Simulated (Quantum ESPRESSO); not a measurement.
# BN (F-43m): modes at Γ and the response to a field

Aim: the zone-centre modes of BN (F-43m).

Program: Quantum ESPRESSO 7.5. Level of theory: DFT LDA, scalar-relativistic, plane waves, PseudoDojo norm-conserving pseudopotentials. Results are calculated unless marked as measured.

**1. Starting point**

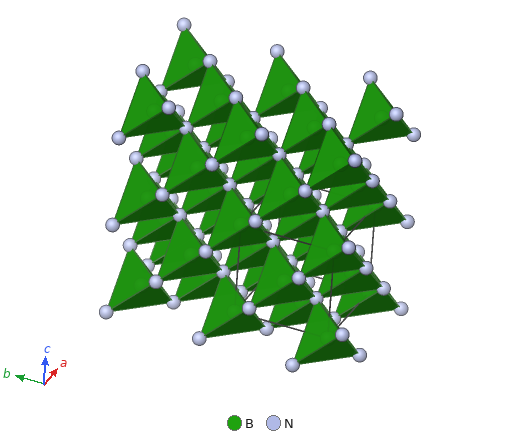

The cell as given, from a free direction (boron green, nitrogen light blue). 1×2×2 cells are drawn. This picture shows the conventional cell, with its axes. Some periodic images of atoms are drawn too.

**2. A first look**

A cheap run with smearing and empty bands tells whether the crystal has a gap, which decides between fixed occupations and smearing later on.

probe.in reads:

```
 &control
    calculation='scf',
    prefix='x',
    outdir='./tmp',
    pseudo_dir='./pseudo',
    tprnfor=.true.,
    tstress=.true.,
    verbosity='high',
 /
 &system
    ibrav=2,
    celldm(1)=6.85215071,
    nat=2,
    ntyp=2,
    ecutwfc=92.0,
    occupations='smearing',
    smearing='gaussian',
    degauss=0.01,
 /
 &electrons
    conv_thr=1.0d-07,
    mixing_beta=0.7,
    electron_maxstep=100,
 /
ATOMIC_SPECIES
 B      10.8100  B.upf
 N      14.0070  N.upf
ATOMIC_POSITIONS crystal
 B      0.000000000   0.000000000   0.000000000
 N      0.750000000   0.750000000   0.750000000
K_POINTS automatic
 8 8 8 0 0 0
```

Started as:

```console
> OMP_NUM_THREADS=1 mpirun -n 4 pw.x -nk 4 -in probe.in > probe.out
```

Log:

```text
[banners, grids, parts of the stress and lines that vanish by symmetry left out]
Program PWSCF v.7.5
     bravais-lattice index     =            2
     lattice parameter (alat)  =       6.8522  a.u.
[...]
kinetic-energy cutoff     =      92.0000  Ry
     charge density cutoff     =     368.0000  Ry
     scf convergence threshold =      1.0E-07
[...]
Exchange-correlation= SLA  PW   NOGX NOGC
                           (   1   4   0   0   0   0   0)
[...]
24 Sym. Ops. (no inversion) found
[...]
(     0          1          0      )
                  (     0          0          1      )
[...]
(  0.0000000  1.0000000  0.0000000 )
                  (  0.0000000  0.0000000  1.0000000 )
[...]
(     1          0         -1      )
                  (     0          0         -1      )
[...]
(  0.0000000  1.0000000  0.0000000 )
[...]
(    -1          0          1      )
                  (    -1          0          0      )
[...]
(  0.0000000  0.0000000  1.0000000 )
                  (  0.0000000 -1.0000000  0.0000000 )
[...]
number of k points=    29  Gaussian smearing, width (Ry)=  0.0100
[...]
End of self-consistent calculation
[...]
the Fermi energy is    14.5872 ev
!    total energy              =     -26.85054807 Ry
[...]
convergence has been achieved in   6 iterations
[...]
atom    1 type  1   force =     0.00000000    0.00000000    0.00000000
     atom    2 type  2   force =     0.00000000    0.00000000   -0.00000000
[...]
Total force =     0.000000     Total SCF correction =     0.000000
[...]
total   stress  (Ry/bohr**3)                   (kbar)     P=     -139.06
[...]
XML data file, charge density, pseudopotentials, collected wavefunctions

   JOB DONE.
```

The job ended after 1.4 s (4 MPI ranks of Arm Neoverse V2, shared host).

Read from the output:

| Quantity | Value |
| --- | --- |
| volume per atom | 5.959 Å³ |
| pressure | -13.91 GPa |
| gap on the k-mesh | 4.406 eV |

A gap of 4.4 eV opens on this mesh, so the crystal is taken as an insulator; the start stands at -14 GPa.

**3. Relaxing the cell and atoms**

The relaxation runs at a cutoff a fifth above that of the response, since stress converges more slowly with the basis than frequencies do. Forces and stress are brought to rest with tight thresholds.

relax.in reads:

```
 &control
    calculation='vc-relax',
    prefix='x',
    outdir='./tmp',
    pseudo_dir='./pseudo',
    tprnfor=.true.,
    tstress=.true.,
    forc_conv_thr=2.0d-05,
    etot_conv_thr=1.0d-07,
    nstep=40,
 /
 &system
    ibrav=2,
    celldm(1)=6.85215071,
    nat=2,
    ntyp=2,
    ecutwfc=110,
    occupations='fixed',
    nbnd=6,
 /
 &electrons
    conv_thr=1.0d-11,
    mixing_beta=0.7,
    electron_maxstep=100,
 /
 &ions
 /
 &cell
    press_conv_thr=0.2,
 /
ATOMIC_SPECIES
 B      10.8100  B.upf
 N      14.0070  N.upf
ATOMIC_POSITIONS crystal
 B      0.000000000   0.000000000   0.000000000
 N      0.750000000   0.750000000   0.750000000
K_POINTS automatic
 10 10 10 0 0 0
```

Started as:

```console
> OMP_NUM_THREADS=1 mpirun -n 4 pw.x -nk 4 -in relax.in > relax.out
```

Log:

```text
[banners, grids, parts of the stress and lines that vanish by symmetry left out]
[banner, memory and clock lines left out]
Program PWSCF v.7.5

[...]
kinetic-energy cutoff     =     110.0000  Ry
     charge density cutoff     =     440.0000  Ry
     scf convergence threshold =      1.0E-11
[...]
energy convergence thresh.=      1.0E-07
     force convergence thresh. =      2.0E-05
     press convergence thresh. =      2.0E-01
     Exchange-correlation= SLA  PW   NOGX NOGC
                           (   1   4   0   0   0   0   0)
[...]
24 Sym. Ops. (no inversion) found
[...]
number of k points=    47
[...]
c_bands:  1 eigenvalues not converged
[...]
End of self-consistent calculation
[...]
highest occupied, lowest unoccupied level (ev):    10.7637   15.1703
!    total energy              =     -26.85058789 Ry
[...]
convergence has been achieved in  14 iterations
[...]
atom    1 type  1   force =     0.00000000    0.00000000    0.00000000
     atom    2 type  2   force =     0.00000000   -0.00000000    0.00000000
     Total force =     0.000000     Total SCF correction =     0.000000
[...]
total   stress  (Ry/bohr**3)                   (kbar)     P=     -138.85
[...]
number of bfgs steps    =   0
[...]
CELL_PARAMETERS (alat=  6.85215071)
[...]
ATOMIC_POSITIONS (crystal)
B                0.0000000000        0.0000000000        0.0000000000
N                0.7500000000        0.7500000000        0.7500000000
[...]
New effective cutoffs (rho, wfc):  461.26  115.36
[...]
End of self-consistent calculation
[...]
highest occupied, lowest unoccupied level (ev):    11.9333   16.4367
!    total energy              =     -26.85072627 Ry
[...]
convergence has been achieved in   9 iterations
[...]
atom    1 type  1   force =     0.00000000   -0.00000000    0.00000000
     atom    2 type  2   force =     0.00000000    0.00000000   -0.00000000
     Total force =     0.000000     Total SCF correction =     0.000000
[...]
total   stress  (Ry/bohr**3)                   (kbar)     P=      147.34
[...]
number of bfgs steps    =   1
[...]
CELL_PARAMETERS (alat=  6.85215071)
[...]
ATOMIC_POSITIONS (crystal)
B                0.0000000000       -0.0000000000       -0.0000000000
N                0.7500000000        0.7500000000        0.7500000000
[...]
ATOMIC_POSITIONS (crystal)
[...]
New effective cutoffs (rho, wfc):  450.74  112.73
[...]
End of self-consistent calculation
[...]
highest occupied, lowest unoccupied level (ev):    11.3591   15.8161
!    total energy              =     -26.85200999 Ry
[...]
convergence has been achieved in   6 iterations
[...]
atom    1 type  1   force =     0.00000000   -0.00000000   -0.00000000
     atom    2 type  2   force =    -0.00000000   -0.00000000   -0.00000000
     Total force =     0.000000     Total SCF correction =     0.000000
[...]
total   stress  (Ry/bohr**3)                   (kbar)     P=       -0.30
[...]
number of bfgs steps    =   3
[...]
small trust_radius: resetting bfgs history
[...]
CELL_PARAMETERS (alat=  6.85215071)
[...]
ATOMIC_POSITIONS (crystal)
[...]
New effective cutoffs (rho, wfc):  450.78  112.74
[...]
End of self-consistent calculation
[...]
highest occupied, lowest unoccupied level (ev):    11.3616   15.8188
!    total energy              =     -26.85200999 Ry
[...]
convergence has been achieved in   6 iterations
[...]
atom    1 type  1   force =    -0.00000000   -0.00000000    0.00000000
     atom    2 type  2   force =     0.00000000    0.00000000   -0.00000000
     Total force =     0.000000     Total SCF correction =     0.000000
[...]
total   stress  (Ry/bohr**3)                   (kbar)     P=        0.31
[...]
number of bfgs steps    =   4
[...]
resetting bfgs history
     Message from routine bfgs:
[...]
CELL_PARAMETERS (alat=  6.85215071)
[...]
ATOMIC_POSITIONS (crystal)
[...]
New effective cutoffs (rho, wfc):  450.78  112.74
[...]
End of self-consistent calculation
[...]
highest occupied, lowest unoccupied level (ev):    11.3616   15.8188
!    total energy              =     -26.85200999 Ry
[...]
convergence has been achieved in   1 iterations
[...]
atom    1 type  1   force =    -0.00000000   -0.00000000   -0.00000000
     atom    2 type  2   force =     0.00000000    0.00000000    0.00000000
     Total force =     0.000000     Total SCF correction =     0.000000
[...]
total   stress  (Ry/bohr**3)                   (kbar)     P=        0.31
[...]
Message from routine bfgs:
[...]
bfgs failed after   6 scf cycles and   4 bfgs steps, convergence not achieved
[...]
End of BFGS Geometry Optimization
     Final enthalpy           =     -26.8520099898 Ry
     File ./tmp/x.bfgs deleted, as requested
[...]
CELL_PARAMETERS (alat=  6.85215071)
[...]
ATOMIC_POSITIONS (crystal)
B               -0.0000000000       -0.0000000000        0.0000000000
N                0.7500000000        0.7500000000        0.7500000000
[...]
XML data file, charge density, pseudopotentials, collected wavefunctions
```

Wall time 10 s (4 MPI ranks).

The run stopped without converging: the BFGS search stopped short of its thresholds.

Forces and stress had fallen to the noise beside the minimum, so the last cell was taken on.

Over 6 steps the volume went from 5.959 to 5.742 Å³ an atom and the energy fell by 9.67 meV an atom.

**4. Ground state**

Perturbation theory inherits every error of the wavefunctions, so the threshold is set near the limit of the arithmetic. With a gap, occupations are fixed, which also allows the response to an electric field.

scf.in reads:

```
 &control
    calculation='scf',
    prefix='x',
    outdir='./tmp',
    pseudo_dir='./pseudo',
    tprnfor=.true.,
    tstress=.true.,
 /
 &system
    ibrav=2,
    celldm(1)=6.76779331,
    nat=2,
    ntyp=2,
    ecutwfc=92.0,
    occupations='fixed',
    nbnd=6,
 /
 &electrons
    conv_thr=1.0d-12,
    mixing_beta=0.7,
    electron_maxstep=100,
 /
ATOMIC_SPECIES
 B      10.8100  B.upf
 N      14.0070  N.upf
ATOMIC_POSITIONS crystal
 B      0.000000000   0.000000000   0.000000000
 N      0.750000000   0.750000000   0.750000000
K_POINTS automatic
 12 12 12 0 0 0
```

Started as:

```console
> OMP_NUM_THREADS=1 mpirun -n 4 pw.x -nk 4 -in scf.in > scf.out
```

Log:

```text
[banners, grids, parts of the stress and lines that vanish by symmetry left out]
[banner, memory and clock lines left out]
Program PWSCF v.7.5

[...]
kinetic-energy cutoff     =      92.0000  Ry
     charge density cutoff     =     368.0000  Ry
     scf convergence threshold =      1.0E-12
[...]
Exchange-correlation= SLA  PW   NOGX NOGC
                           (   1   4   0   0   0   0   0)
[...]
24 Sym. Ops. (no inversion) found
[...]
number of k points=    72
[...]
c_bands:  1 eigenvalues not converged
[...]
c_bands:  1 eigenvalues not converged
[...]
End of self-consistent calculation
[...]
highest occupied, lowest unoccupied level (ev):    11.3616   15.8188
!    total energy              =     -26.85198683 Ry
[...]
convergence has been achieved in  14 iterations
[...]
atom    1 type  1   force =     0.00000000    0.00000000    0.00000000
     atom    2 type  2   force =     0.00000000   -0.00000000    0.00000000
     Total force =     0.000000     Total SCF correction =     0.000000
[...]
total   stress  (Ry/bohr**3)                   (kbar)     P=        0.28
[...]
XML data file, charge density, pseudopotentials, collected wavefunctions
```

The job ended after 3.1 s (4 MPI ranks; 12 s of CPU time).

Read from the output:

* volume per atom: 5.742 Å³
* pressure: 0.02800 GPa
* gap on the k-mesh: 4.457 eV

The cell stands at 0.028 GPa, close enough for phonons.

(Continued in part 2 of 2.)

[Host names and launcher messages were left out of these logs when they were recorded.]

[Logs are printed without paths, hosts, clocks, repeated set-up lines and the standing remarks that a program may print on its own settings, such as how far it seeks lower states.]

[Hosts, paths, dates, database ids (printed as entryN), source tags and the programs' standing remarks are cut or masked in the printed files.]
